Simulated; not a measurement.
# Settings and their price: liquid Na2CO3 at 1100 K (174 atoms)

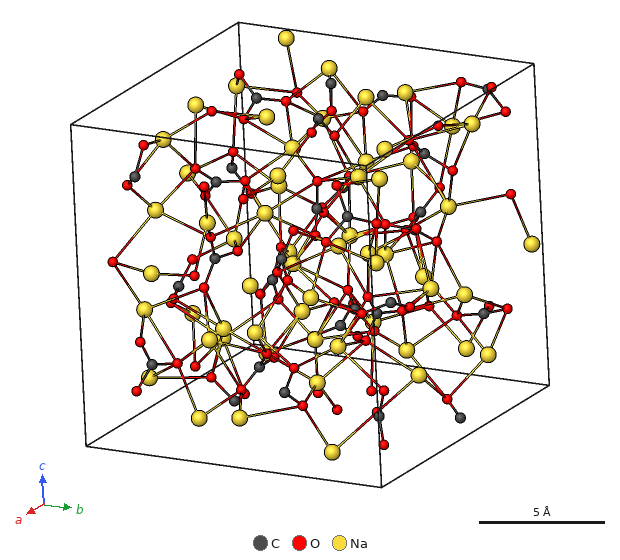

The cell (carbon dark grey, oxygen red, sodium yellow). Bonds to atoms that aren't drawn are left out. Some periodic images of atoms are drawn too.

Density of this cell: 1.99 g/cm³. The cell holds 174 atoms: 29 C, 87 O and 58 Na. Cell: a = 13.697 Å, b = 13.697 Å, c = 13.697 Å, α = 90.0°, β = 90.0°, γ = 90.0°. 58 Na+, 29 CO3 2- placed at random, at 1.99 g/cm³; overlaps pushed apart, then 10 ps at 1500 K with harmonic planar carbonate ions with charges +1 on C and -1 on O; Joung-Cheatham ions (J. Phys. Chem. B 112, 9020 (2008)); charges of ions scaled by 0.8. Snapshot after 20 ps at 1100 K and fixed volume. The starting density is a measured one.

Geometry: as built.

Reference run: Kohn-Sham DFT, PBE, PAW (set soft_2), plane waves, cutoff 420 eV, Γ point, gaussian smearing of 0.05 eV.

- r.m.s. force component: 2.368 eV/Å
- pressure: 6.177 GPa
- gap (highest filled to lowest empty level): 0.9234 eV
- SCF cycles: 11
- time: 28 s on 16 threads of Arm Neoverse V2, shared host

**Question.** The same geometry is run again with each of these changes. How far do the results move, and how long does each run take?
- support functions medium
- cutoff 350 eV
- functional LDA
- support functions high

Differences are against the plane-wave reference (Kohn-Sham DFT, PBE, PAW (set soft_2), plane waves), whose r.m.s. force component is 2.37 eV/Å. Energies are set beside the reference only for runs with its functional, potentials and electron count. The program adds a Pulay correction for the finite basis to its stress, so pressure follows the cutoff otherwise than in a code without one. Times are for 16 threads of Arm Neoverse V2, shared host. The reference's time includes ELF and grids, which some other runs skip.

```tsv
run	Δ force, r.m.s. (meV/Å)	share of r.m.s. force (%)	Δ energy (meV/atom)	Δ pressure (GPa)	Δ gap (eV)	cycles	time	host memory (GiB)
reference	-	-	-	-	-	11	28 s	4.7
support functions medium	5.95	0.251	-5.21	-0.0243	0.0014	15	1.9 min	8.5
cutoff 350 eV	28.6	1.21	51.0	0.14	-0.0042	11	21 s	3.7
functional LDA	321	13.6	-	-4.83	-0.130	11	25 s	4.5
support functions high	5.75	0.243	-5.26	-0.024	0.001	19	7.7 min	25
```

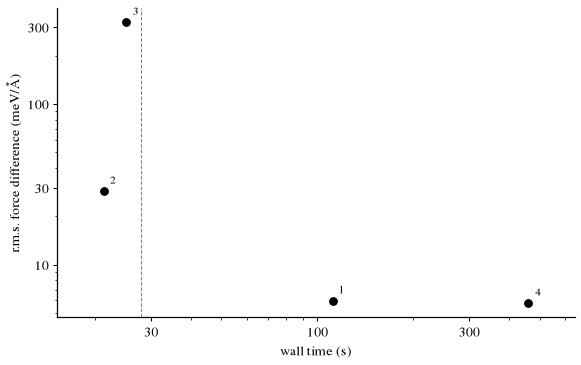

Force difference from the reference against wall time; the dashed line marks the reference's time. Points: 1 support functions medium; 2 cutoff 350 eV; 3 functional LDA; 4 support functions high.

The change to functional LDA moves the forces by 321 meV/Å r.m.s. (14 %). Among numerical settings the force difference runs from 5.7 meV/Å (support functions high) to 29 meV/Å (cutoff 350 eV). At 174 atoms the fastest of the runs at a preset level, support functions medium, takes roughly 4.0 times the time of plane waves (whose run also made extra analyses, so the like-for-like ratio is larger), in 15 SCF cycles against 11. In energy the support functions at preset levels lie below plane waves at 420 eV. Their grid holds more waves than that cutoff, so part of the difference is likely the reference's own basis error. 

[Logs are printed without paths, hosts, clocks, repeated set-up lines and the standing remarks that a program may print on its own settings, such as how far it seeks lower states.]

[Hosts, paths, dates, database ids (printed as entryN), source tags and the programs' standing remarks are cut or masked in the printed files.]
